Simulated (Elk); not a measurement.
# How much light does one layer of HfS₂ absorb?

A sheet of HfS₂, a = 3.654 Å in the plane. Its cell was built from a single layer of TiS₂, with all Ti replaced by Hf. The response was computed with PBE in Elk, from independent transitions between the bands, on a mesh of 18 × 18 × 1 k-points, with Lorentzian lines of 0.20 eV full width, widened afterwards by a Gaussian of 0.33 eV to dampen the ripples of the k-mesh. The curve is for a free sheet in a vacuum, with light falling on it at a right angle.

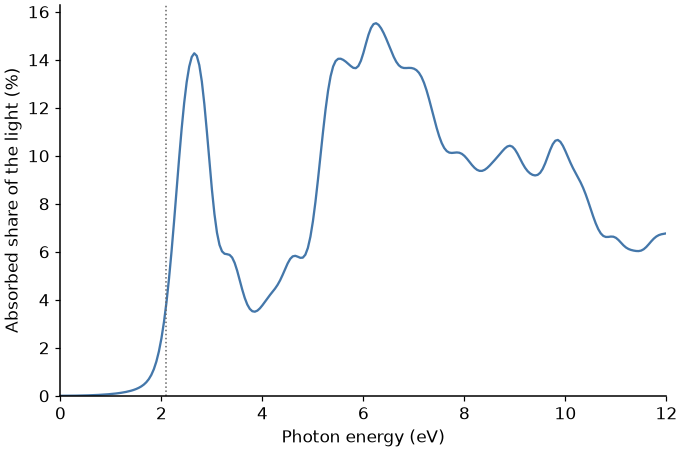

The dotted line marks the smallest vertical gap on the mesh, 2.08 eV. In the range drawn absorption is strongest at 6.2 eV, where the sheet takes up 15.5 % of the light. The first maximum lies at 2.7 eV with 14.3 %. At 3 eV it absorbs 8.6 %.

Small bumps, above all near the onset, can be left over from the k-mesh. The attraction between electron and hole, which binds excitons especially strongly in sheets, is left out. Local fields are left out too. The smallest gap of all, 1.32 eV on the mesh, is indirect; the weak absorption that sets in there needs phonons and is missing here. PBE as a rule gives too small a gap, while the missing spin–orbit coupling, sizeable for Hf, as a rule widens it.

Wall times in the study that this comes from, which may hold more runs than are used here (Elk, PBE, LAPW, HfS2, 3 atoms, k-mesh 18×18×1), all on 4 threads of Arm Neoverse V2, shared host:

| run | wall time |
| --- | --- |
| SCF | 57 s |
| independent-particle spectrum | 6 s |

Each time is that of one step. Some steps read the files of earlier runs, which need not all be listed here.
